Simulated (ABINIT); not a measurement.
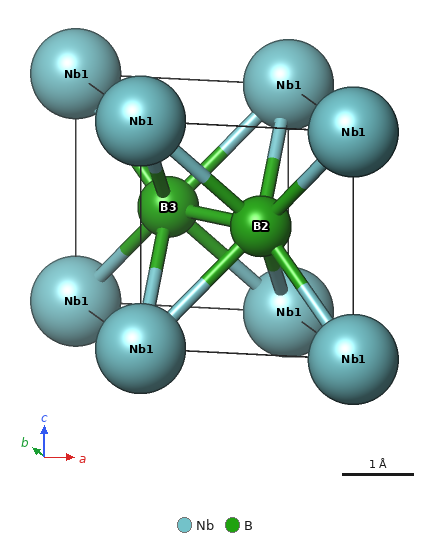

The structure (ball-and-stick view of the cell of the calculation, seen slightly off an axis; atoms are numbered from 1 in the order of the input). An atom can appear more than once, as a periodic image. Near neighbours in the periodic cell (some may lie outside the picture): Nb has 12 B at 2.43 Å; B has 3 B at 1.78 Å and 6 Nb at 2.43 Å.

NbB₂: phonon calculation (part 1 of 2)

System: NbB₂ (P6/mmm, 3 atoms in the cell).
Method: Kohn-Sham DFT of a periodic cell, PBEsol, PseudoDojo NC SR PBEsol v0.4.1 standard, no spin polarisation (ABINIT 10.8.3).

The structure derives from an entry of the Crystallography Open Database.

### The input
```
ndtset 2

pp_dirpath "./"
pseudos "Nb.upf, B.upf"

acell 3*1.0
rprim
     5.8316948206     0.0000000000     0.0000000000
    -2.9158474103     5.0503958618     0.0000000000
     0.0000000000     0.0000000000     6.2474345680
ntypat 2
znucl 41 5
natom 3
typat 1 2 2
xred
            0.0            0.0            0.0
            2/3            1/3            1/2
            1/3            2/3            1/2

ecut 37.0

ngkpt 8 8 6
nshiftk 1
shiftk 0.0 0.0 0.5

ixc -116133

nband 18
occopt 3
tsmear 0.05 eV

nstep 80

prteig 0
prtebands 0
prtwf 0
prtden 0
prtpot 0

kptopt1 1
tolvrs1 1.0e-15
prtwf1 1
tolwfr1 1.0e-14
nbdbuf1 4
nline1 6

rfphon2 1
rfatpol2 1 3
rfdir2 1 1 1
getwfk2 1
kptopt2 2
nqpt2 1
qpt2 0.0 0.0 0.0
tolvrs2 1.0e-8
```

### File mrgddb.in
```
merged_DDB
NbB2
2
runo_DS1_DDB
runo_DS2_DDB
```

### File anaddb.abi
```
ddb_filepath "merged_DDB"
output_file "anaddb.abo"
outdata_prefix "ana"
asr 1
chneut 0
dipdip 0
dieflag 0
enunit 0
eivec 1
nph1l 1
qph1l 0.0 0.0 0.0 1.0
```

Machine: 4 threads of Intel Xeon @ 2.50GHz (Skylake/Cascade Lake), 189 GiB of memory available, shared host.

Run as:
```bash
mpirun --bind-to none -np 4 abinit run.abi > log 2>&1
mrgddb < mrgddb.in > mrgddb.log 2>&1
anaddb anaddb.abi > anaddb.log 2>&1
```

### Output
```
.Version 10.8.3 of ABINIT
 DATASET    1 : space group P6/m m m (#191); Bravais hP (primitive hexag.)
================================================================================
 Values of the parameters that define the memory need for DATASET  1.
     intxc =       0    ionmov =       0      iscf =       7    lmnmax =       6
     lnmax =       6     mgfft =      36  mpssoang =       3    mqgrid =    3001
     natom =       3  nloc_mem =       1    nspden =       1   nspinor =       1
    nsppol =       1      nsym =      24    n1xccc =    2501    ntypat =       2
    occopt =       3   xclevel =       2
       mpw =        1991          nfft =       36864          nkpt =          30
================================================================================
================================================================================

 DATASET    2 : space group P6/m m m (#191); Bravais hP (primitive hexag.)
================================================================================
 Values of the parameters that define the memory need for DATASET  2 (RF).
     intxc =       0      iscf =       7    lmnmax =       6     lnmax =       6
     mgfft =      36  mpssoang =       3    mqgrid =    3001     natom =       3
  nloc_mem =       1    nspden =       1   nspinor =       1    nsppol =       1
      nsym =      24    n1xccc =    2501    ntypat =       2    occopt =       3
   xclevel =       2
      nfft =       36864          nkpt =         192
================================================================================
================================================================================

--------------------------------------------------------------------------------
------------- Echo of variables that govern the present computation ------------
--------------------------------------------------------------------------------
 -outvars: echo values of preprocessed input variables --------
            acell      1.0000000000E+00  1.0000000000E+00  1.0000000000E+00 Bohr
              amu      9.29063800E+01  1.08110000E+01
             ecut      3.70000000E+01 Hartree
           getwfk1          0
           getwfk2          1
              ixc     -116133
           jdtset        1    2
                       outvar_i_n : Printing only first  50 k-points.
           kptopt1          1
           kptopt2          2
         kptrlatt        8    0    0      0    8    0      0    0    6
          kptrlen      3.74846074E+01
            natom           3
            nband1         18
            nband2         18
           nbdbuf1          4
           nbdbuf2          2
           ndtset           2
            ngfft          32      32      36
             nkpt1         30
             nkpt2        192
            nline1          6
            nline2          4
             nqpt1          0
             nqpt2          1
            nstep          80
             nsym          24
           ntypat           2
                       prtocc : prtvol=0, do not print more k-points.
           occopt           3
        optdriver1          0
        optdriver2          1
           prtden           0
        prtebands           0
           prteig           0
            prtwf1          1
            prtwf2          0
           rfphon1          0
           rfphon2          1
            rprim      5.8316948206E+00  0.0000000000E+00  0.0000000000E+00
                      -2.9158474103E+00  5.0503958618E+00  0.0000000000E+00
                       0.0000000000E+00  0.0000000000E+00  6.2474345680E+00
           shiftk      0.00000000E+00  0.00000000E+00  5.00000000E-01
          spgroup         191
           tolvrs1     1.00000000E-15
           tolvrs2     1.00000000E-08
           tolwfr1     1.00000000E-14
           tolwfr2     0.00000000E+00
           tsmear      1.83746611E-03 Hartree
            typat      1  2  2
                       outvars : Printing only first  50 k-points.
           xangst      0.0000000000E+00  0.0000000000E+00  0.0000000000E+00
                       1.5429999990E+00  8.9085146476E-01  1.6529999989E+00
                       1.9253890482E-16  1.7817029295E+00  1.6529999989E+00
            xcart      0.0000000000E+00  0.0000000000E+00  0.0000000000E+00
                       2.9158474103E+00  1.6834652873E+00  3.1237172840E+00
                       3.6384579870E-16  3.3669305745E+00  3.1237172840E+00
             xred      0.0000000000E+00  0.0000000000E+00  0.0000000000E+00
                       6.6666666667E-01  3.3333333333E-01  5.0000000000E-01
                       3.3333333333E-01  6.6666666667E-01  5.0000000000E-01
            znucl       41.00000    5.00000

================================================================================

 chkinp: Checking input parameters for consistency, jdtset=   1.

 chkinp: Checking input parameters for consistency, jdtset=   2.

================================================================================
== DATASET  1 ==================================================================

--- !DatasetInfo
iteration_state: {dtset: 1, }
dimensions: {natom: 3, nkpt: 30, mband: 18, nsppol: 1, nspinor: 1, nspden: 1, mpw: 1991, }
cutoff_energies: {ecut:  37.0, pawecutdg:  -1.0, }
electrons: {nelect:   1.90000000E+01, charge:   0.00000000E+00, occopt:   3.00000000E+00, tsmear:   1.83746611E-03, }
meta: {optdriver: 0, ionmov: 0, optcell: 0, iscf: 7, paral_kgb: 0, }
...

 Real(R)+Recip(G) space primitive vectors, cartesian coordinates (Bohr,Bohr^-1):
 R(1)=  5.8316948  0.0000000  0.0000000  G(1)=  0.1714767  0.0990021  0.0000000
 R(2)= -2.9158474  5.0503959  0.0000000  G(2)=  0.0000000  0.1980043  0.0000000
 R(3)=  0.0000000  0.0000000  6.2474346  G(3)=  0.0000000  0.0000000  0.1600657
 Unit cell volume ucvol=  1.8400174E+02 bohr^3
 Angles (23,13,12)=  9.00000000E+01  9.00000000E+01  1.20000000E+02 degrees

 getcut: wavevector=  0.0000  0.0000  0.0000  ngfft=  32  32  36
         ecut(hartree)=     37.000   => boxcut(ratio)=   2.00396

--- Pseudopotential description ------------------------------------------------
- pspini: atom type   1  psp file is ./Nb.upf
  41.00000  13.00000  180301                  znucl, zion, pspdat
12 -116133 2 -1 1660                          pspcod,pspxc,lmax,lloc,mmax
     nproj     2     2     2

- pspini: atom type   2  psp file is ./B.upf
   5.00000   3.00000  180301                  znucl, zion, pspdat
12 -116133 1 -1 1534                          pspcod,pspxc,lmax,lloc,mmax
     nproj     2     2     0

   4.19341958E+02                                ecore*ucvol(ha*bohr**3)
--------------------------------------------------------------------------------

================================================================================

--- !BeginCycle
iteration_state: {dtset: 1, }
solver: {iscf: 7, nstep: 80, nline: 6, wfoptalg: 0, }
tolerances: {tolwfr: 1.00E-14, tolvrs: 1.00E-15, }
...

     iter   Etot(hartree)      deltaE(h)  residm     vres2
 ETOT  1  -67.937567572470    -6.794E+01 3.680E-02 1.383E+03
 ETOT  2  -67.940515860033    -2.948E-03 7.940E-05 1.372E+03
 ETOT  3  -68.211123172714    -2.706E-01 4.581E-03 7.668E+00
 ETOT  4  -68.212719346697    -1.596E-03 2.496E-05 2.725E-01
 ETOT  5  -68.212768934367    -4.959E-05 8.008E-07 3.978E-02
 ETOT  6  -68.212775777738    -6.843E-06 1.722E-07 1.452E-03
 ETOT  7  -68.212776093610    -3.159E-07 7.617E-09 4.562E-05
 ETOT  8  -68.212776102854    -9.244E-09 2.016E-10 2.506E-07
 ETOT  9  -68.212776102901    -4.763E-11 8.624E-13 1.596E-10
 ETOT 10  -68.212776102902    -5.400E-13 7.417E-15 1.160E-11
 ETOT 11  -68.212776102901     6.537E-13 7.958E-15 1.417E-12
 ETOT 12  -68.212776102902    -6.821E-13 8.561E-15 2.773E-15
 ETOT 13  -68.212776102901     9.521E-13 8.533E-15 6.478E-17

 At SCF step   13  max residual=  8.53E-15 < tolwfr=  1.00E-14 AND vres2   =  6.48E-17 < tolvrs=  1.00E-15 =>converged.

 Cartesian components of stress tensor (hartree/bohr^3)
  sigma(1 1)= -3.37729815E-05  sigma(3 2)=  0.00000000E+00
  sigma(2 2)= -3.37729817E-05  sigma(3 1)=  0.00000000E+00
  sigma(3 3)=  2.88712215E-05  sigma(2 1)=  0.00000000E+00

--- !ResultsGS
iteration_state: {dtset: 1, }
comment   : Summary of ground state results
lattice_vectors:
- [  5.8316948,   0.0000000,   0.0000000, ]
- [ -2.9158474,   5.0503959,   0.0000000, ]
- [  0.0000000,   0.0000000,   6.2474346, ]
lattice_lengths: [   5.83169,    5.83169,    6.24743, ]
lattice_angles: [ 90.000,  90.000, 120.000, ] # degrees, (23, 13, 12)
lattice_volume:   1.8400174E+02
convergence: {deltae:  9.521E-13, res2:  6.478E-17, residm:  8.533E-15, diffor: null, }
etotal    :  -6.82127761E+01
entropy   :   0.00000000E+00
fermie    :   5.71296893E-01
cartesian_stress_tensor: # hartree/bohr^3
- [ -3.37729815E-05,   0.00000000E+00,   0.00000000E+00, ]
- [  0.00000000E+00,  -3.37729817E-05,   0.00000000E+00, ]
- [  0.00000000E+00,   0.00000000E+00,   2.88712215E-05, ]
pressure_GPa:   3.7928E-01
xred      :
- [  0.0000E+00,   0.0000E+00,   0.0000E+00, Nb]
- [  6.6667E-01,   3.3333E-01,   5.0000E-01,  B]
- [  3.3333E-01,   6.6667E-01,   5.0000E-01,  B]
cartesian_forces: # hartree/bohr
- [ -9.61929203E-31,  -5.55370084E-31,  -0.00000000E+00, ]
- [  1.92385841E-30,   7.77518118E-30,  -0.00000000E+00, ]
- [ -9.61929203E-31,  -7.21981109E-30,  -0.00000000E+00, ]
force_length_stats: {min:   1.11074017E-30, max:   8.00966126E-30, mean:   5.46800393E-30, }
...

 Integrated electronic density in atomic spheres:
 ------------------------------------------------
 Atom  Sphere_radius  Integrated_density
    1        2.00000          9.48374649
    2        2.00000          2.79325212
    3        2.00000          2.79325212
================================================================================

 ----iterations are completed or convergence reached----

 Mean square residual over all n,k,spin=   34.909E-16; max=  85.332E-16
 reduced coordinates (array xred) for    3 atoms
       0.000000000000      0.000000000000      0.000000000000
       0.666666666667      0.333333333333      0.500000000000
       0.333333333333      0.666666666667      0.500000000000
 rms dE/dt=  1.6829E-29; max dE/dt=  3.3658E-29; dE/dt below (all hartree)
    1       0.000000000000      0.000000000000      0.000000000000
    2      -0.000000000000     -0.000000000000      0.000000000000
    3       0.000000000000      0.000000000000      0.000000000000

 cartesian coordinates (angstrom) at end:
    1      0.00000000000000     0.00000000000000     0.00000000000000
    2      1.54299999895450     0.89085146476343     1.65299999887520
    3      0.00000000000000     1.78170292952686     1.65299999887520

 cartesian forces (hartree/bohr) at end:
    1     -0.00000000000000    -0.00000000000000    -0.00000000000000
    2      0.00000000000000     0.00000000000000    -0.00000000000000
    3     -0.00000000000000    -0.00000000000000    -0.00000000000000
 frms,max,avg= 3.6276622E-30 7.7751812E-30   0.000E+00  0.000E+00  0.000E+00 h/b

 cartesian forces (eV/Angstrom) at end:
    1     -0.00000000000000    -0.00000000000000    -0.00000000000000
    2      0.00000000000000     0.00000000000000    -0.00000000000000
    3     -0.00000000000000    -0.00000000000000    -0.00000000000000
 frms,max,avg= 1.8654189E-28 3.9981589E-28   0.000E+00  0.000E+00  0.000E+00 e/A
 length scales=  1.000000000000  1.000000000000  1.000000000000 bohr
              =  0.529177210544  0.529177210544  0.529177210544 angstroms
 Fermi (or HOMO) energy (hartree) =   0.57130   Average Vxc (hartree)=  -0.49718
 Eigenvalues (hartree) for nkpt=  30  k points:
 kpt#   1, nband= 18, wtk=  0.00521, kpt=  0.0000  0.0000  0.0833 (reduced coord)
  -1.47398   -0.60162   -0.58298   -0.58298    0.04691    0.39278    0.41358    0.41358
   0.46922    0.60136    0.60136    0.67831    0.67831    0.73527    0.75324    0.75324
   0.85405    0.91562
      occupation numbers for kpt#   1
   2.00000    2.00000    2.00000    2.00000    2.00000    2.00000    2.00000    2.00000
   2.00000    0.00000    0.00000    0.00000    0.00000    0.00000    0.00000    0.00000
   0.00000    0.00000
 prteigrs : prtvol=0 or 1, do not print more k-points.
```
